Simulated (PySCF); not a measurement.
# ClNO (nitrosyl chloride): SVWN5/STO-6G

Aim: the vertical singlet–triplet gap of ClNO (nitrosyl chloride) at SVWN5/STO-6G, from 2 runs. The job is set up through a Python script.

The calculation is run with PySCF 2.14.0.

**What was measured.**

NIST CCCBDB quotes, for the gas: dipole moment 1.9 D.

The session ends by setting its results against them.

## (1) Starting point

The species is ClNO (3 atoms), typed as a singlet with charge 0. As SMILES, `O=NCl`. Geometry: relaxed at PBE0-D4/def2-TZVP.

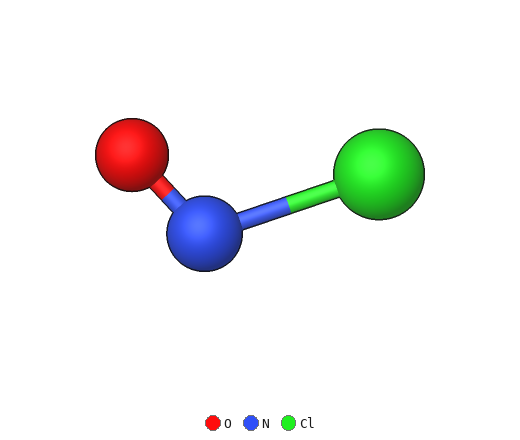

Viewed from a chosen angle; oxygen red, nitrogen blue, chlorine green.

## (2) The energy at SVWN5/STO-6G

File job.py:

```python
# nitrosyl chloride
from pyscf import gto, dft

mol = gto.Mole()
mol.atom = '''
O    1.000080  -0.338330   0.513880
N    0.052050  -0.599550  -0.035840
Cl  -1.052130   0.937900  -0.478040
'''
mol.charge = 0
mol.verbose = 4
mol.basis = 'sto-6g'
mol.max_memory = 1860
mol.build()

mf = dft.RKS(mol, xc='svwn')
mf.conv_tol = 1e-10
mf.grids.level = 5
mf.kernel()
if not mf.converged:
    mf = mf.newton().run(mf.mo_coeff, mf.mo_occ)

e_final = mf.e_tot
print('E = %.10f Eh' % e_final)
```

Started as:

```sh
$ OMP_NUM_THREADS=1 python job.py
```

Output:

```text
PySCF version 2.14.0

[INPUT] num. atoms = 3
[INPUT] num. electrons = 32
[INPUT] charge = 0
[INPUT] spin (= nelec alpha-beta = 2S) = 0
[INPUT] symmetry False subgroup None
[INPUT] Mole.unit = angstrom
[INPUT] Symbol           X                Y                Z      unit          X                Y                Z       unit  Magmom
[INPUT]  1 O      1.000080000000  -0.338330000000   0.513880000000 AA    1.889877302655  -0.639351039724   0.971092460891 Bohr   0.0
[INPUT]  2 N      0.052050000000  -0.599550000000  -0.035840000000 AA    0.098360244784  -1.132985297983  -0.067727784304 Bohr   0.0
[INPUT]  3 Cl    -1.052130000000   0.937900000000  -0.478040000000 AA   -1.988237547439   1.772374132230  -0.903364676587 Bohr   0.0

nuclear repulsion = 86.2494625031143
number of shells = 11
number of NR pGTOs = 114
number of NR cGTOs = 19
basis = sto-6g
ecp = {}

******** <class 'pyscf.dft.rks.RKS'> ********
method = RKS
initial guess = minao
damping factor = 0
level_shift factor = 0
DIIS = <class 'pyscf.scf.diis.CDIIS'>
diis_start_cycle = 1
diis_space = 8
diis_damp = 0
SCF conv_tol = 1e-10
SCF conv_tol_grad = None
SCF max_cycles = 50
direct_scf = True
direct_scf_tol = 1e-13
XC library pyscf.dft.libxc version 7.0.0
    S. Lehtola, C. Steigemann, M. J.T. Oliveira, and M. A.L. Marques.,  SoftwareX 7, 1–5 (2018)
XC functionals = svwn
    P. A. M. Dirac.,  Math. Proc. Cambridge Philos. Soc. 26, 376 (1930)
    F. Bloch.,  Z. Phys. 57, 545 (1929)
    S. H. Vosko, L. Wilk, and M. Nusair.,  Can. J. Phys. 58, 1200 (1980)
radial grids:
    Treutler-Ahlrichs [JCP 102, 346 (1995); DOI:10.1063/1.469408] (M4) radial grids

becke partition: Becke, JCP 88, 2547 (1988); DOI:10.1063/1.454033
pruning grids: <function nwchem_prune>
grids dens level: 5
symmetrized grids: False
atomic radii adjust function: <function treutler_atomic_radii_adjust>
small_rho_cutoff = 0
Set gradient conv threshold to 1e-05
Initial guess from minao.
tot grids = 128144
init E= -585.715789383365
  HOMO = -0.275268753828542  LUMO = -0.0881142502387472  gap/eV = 5.09273
cycle= 1 E= -585.32876220938  delta_E= 0.387  |g|= 0.485  |ddm|= 2.72
  HOMO = -0.0738461188930138  LUMO = -0.0702665464502768  gap/eV = 0.09741
cycle= 2 E= -582.54118331771  delta_E= 2.79  |g|= 1.62  |ddm|=  4.4
  HOMO = -0.176189787990189  LUMO = -0.0240971759626455  gap/eV = 4.13865
cycle= 3 E= -585.041035118459  delta_E= -2.5  |g|= 1.21  |ddm|= 4.49
  HOMO = -0.176167145151275  LUMO = -0.069007663159509  gap/eV = 2.91596
cycle= 4 E= -585.446318984993  delta_E= -0.405  |g|= 0.178  |ddm|= 1.23
  HOMO = -0.182310310801942  LUMO = -0.0837595369744235  gap/eV = 2.68170
cycle= 5 E= -585.453305527968  delta_E= -0.00699  |g|= 0.142  |ddm|= 0.14
  HOMO = -0.182448530760106  LUMO = -0.0866222795987022  gap/eV = 2.60757
cycle= 6 E= -585.457763980762  delta_E= -0.00446  |g|= 0.113  |ddm|= 0.0888
  HOMO = -0.183041371393943  LUMO = -0.0917714046195091  gap/eV = 2.48358
cycle= 7 E= -585.460896874419  delta_E= -0.00313  |g|= 0.0875  |ddm|= 0.0652
  HOMO = -0.181333104483512  LUMO = -0.0986021059682904  gap/eV = 2.25123
cycle= 8 E= -585.465311010374  delta_E= -0.00441  |g|= 0.00697  |ddm|= 0.186
  HOMO = -0.181238175578996  LUMO = -0.0995625948285001  gap/eV = 2.22251
cycle= 9 E= -585.465330728462  delta_E= -1.97e-05  |g|= 0.00303  |ddm|= 0.0211
  HOMO = -0.181326285204198  LUMO = -0.0993240885109214  gap/eV = 2.23139
cycle= 10 E= -585.465335712332  delta_E= -4.98e-06  |g|= 0.000106  |ddm|= 0.00682
  HOMO = -0.181324095860804  LUMO = -0.0993341707850665  gap/eV = 2.23106
cycle= 11 E= -585.465335718311  delta_E= -5.98e-09  |g|= 2.47e-06  |ddm|= 0.000241
  HOMO = -0.181324007051358  LUMO = -0.0993343814145771  gap/eV = 2.23105
cycle= 12 E= -585.465335718314  delta_E= -2.73e-12  |g|= 9.5e-07  |ddm|= 6.61e-06
  HOMO = -0.181324145919354  LUMO = -0.0993339818183878  gap/eV = 2.23107
Extra cycle  E= -585.465335718303  delta_E= 1.07e-11  |g|= 4.67e-06  |ddm|= 1.17e-05
converged SCF energy = -585.465335718303
E = -585.4653357183 Eh
```

Run time: 2.3 s. Hardware: 1 thread of Arm Neoverse V1, shared host; peak memory 0.14 GiB.

## (3) The triplet at the same level

File calc.py:

```python
from pyscf import gto, dft

mol = gto.M(
    atom='O 1.000080 -0.338330 0.513880; N 0.052050 -0.599550 -0.035840; Cl -1.052130 0.937900 -0.478040',
    max_memory=1860,
    spin=2,
    basis='sto-6g',
    verbose=4,
)

mf = dft.UKS(mol)
mf.xc = 'svwn'
mf.conv_tol = 1e-10
mf.grids.level = 5
mf.kernel()
if not mf.converged:
    mf = mf.newton().run(mf.mo_coeff, mf.mo_occ)

e_tot = mf.e_tot
print('Final energy', e_tot)
```

Started as:

```sh
$ OMP_NUM_THREADS=1 python calc.py
```

Output:

```text
PySCF version 2.14.0

[INPUT] num. atoms = 3
[INPUT] num. electrons = 32
[INPUT] charge = 0
[INPUT] spin (= nelec alpha-beta = 2S) = 2
[INPUT] symmetry False subgroup None
[INPUT] Mole.unit = angstrom
[INPUT] Symbol           X                Y                Z      unit          X                Y                Z       unit  Magmom
[INPUT]  1 O      1.000080000000  -0.338330000000   0.513880000000 AA    1.889877302655  -0.639351039724   0.971092460891 Bohr   0.0
[INPUT]  2 N      0.052050000000  -0.599550000000  -0.035840000000 AA    0.098360244784  -1.132985297983  -0.067727784304 Bohr   0.0
[INPUT]  3 Cl    -1.052130000000   0.937900000000  -0.478040000000 AA   -1.988237547439   1.772374132230  -0.903364676587 Bohr   0.0

nuclear repulsion = 86.2494625031143
number of shells = 11
number of NR pGTOs = 114
number of NR cGTOs = 19
basis = sto-6g
ecp = {}

******** <class 'pyscf.dft.uks.UKS'> ********
method = UKS
initial guess = minao
damping factor = 0
level_shift factor = 0
DIIS = <class 'pyscf.scf.diis.CDIIS'>
diis_start_cycle = 1
diis_space = 8
diis_damp = 0
SCF conv_tol = 1e-10
SCF conv_tol_grad = None
SCF max_cycles = 50
direct_scf = True
direct_scf_tol = 1e-13
number electrons alpha = 17  beta = 15
XC library pyscf.dft.libxc version 7.0.0
    S. Lehtola, C. Steigemann, M. J.T. Oliveira, and M. A.L. Marques.,  SoftwareX 7, 1–5 (2018)
XC functionals = svwn
    P. A. M. Dirac.,  Math. Proc. Cambridge Philos. Soc. 26, 376 (1930)
    F. Bloch.,  Z. Phys. 57, 545 (1929)
    S. H. Vosko, L. Wilk, and M. Nusair.,  Can. J. Phys. 58, 1200 (1980)
radial grids:
    Treutler-Ahlrichs [JCP 102, 346 (1995); DOI:10.1063/1.469408] (M4) radial grids

becke partition: Becke, JCP 88, 2547 (1988); DOI:10.1063/1.454033
pruning grids: <function nwchem_prune>
grids dens level: 5
symmetrized grids: False
atomic radii adjust function: <function treutler_atomic_radii_adjust>
small_rho_cutoff = 0
Set gradient conv threshold to 1e-05
tot grids = 128144
init E= -585.715789383365
[... the frontier-level lines of each cycle are left out ...]


cycle= 1 E= -585.336032114156  delta_E= 0.38  |g|= 0.225  |ddm|= 2.06


cycle= 2 E= -585.21851801703  delta_E= 0.118  |g|= 0.496  |ddm|= 0.954


cycle= 3 E= -585.36874791272  delta_E= -0.15  |g|= 0.0816  |ddm|= 0.613


cycle= 4 E= -585.37216937217  delta_E= -0.00342  |g|= 0.0351  |ddm|= 0.252


cycle= 5 E= -585.373848914034  delta_E= -0.00168  |g|= 0.00237  |ddm|= 0.101


cycle= 6 E= -585.373854413121  delta_E= -5.5e-06  |g|= 0.000434  |ddm|= 0.00964


cycle= 7 E= -585.373854652883  delta_E= -2.4e-07  |g|= 4.4e-05  |ddm|= 0.00174


cycle= 8 E= -585.37385465591  delta_E= -3.03e-09  |g|= 1.34e-05  |ddm|= 0.000219


cycle= 9 E= -585.373854656129  delta_E= -2.19e-10  |g|= 7.03e-07  |ddm|= 7.21e-05


cycle= 10 E= -585.373854656131  delta_E= -1.36e-12  |g|= 1.38e-07  |ddm|= 5.94e-06


Extra cycle  E= -585.373854656131  delta_E= 2.27e-13  |g|= 3.59e-07  |ddm|= 1.74e-06
converged SCF energy = -585.373854656131  <S^2> = 2.0004947  2S+1 = 3.0003298
Final energy -585.3738546561306
```

Wall time 2.8 s (1 thread of Arm Neoverse V1, shared host); peak memory 0.14 GiB.

## (4) Outcome

At SVWN5/STO-6G:

| quantity | value |
| --- | --- |
| singlet: total energy | -585.46534 Eh |
| singlet: dipole moment | 2.01 D |
| singlet: HOMO energy | -4.93 eV |
| singlet: LUMO energy | -2.70 eV |
| singlet: HOMO–LUMO gap | 2.23 eV |
| triplet: total energy | -585.37385 Eh |
| triplet: dipole moment | 0.83 D |
| triplet: HOMO energy (highest over α and β) | -1.97 eV |
| triplet: ⟨S²⟩ | 2.000 |
| vertical energy of the triplet above the singlet | 2.489 eV |

**Reading.** At this shape the triplet lies 2.49 eV (240 kJ/mol) above the singlet. At SVWN5/STO-6G: The measured dipole moment is 1.90 D (NIST CCCBDB); the computed value is 0.11 D (6 %) too high.
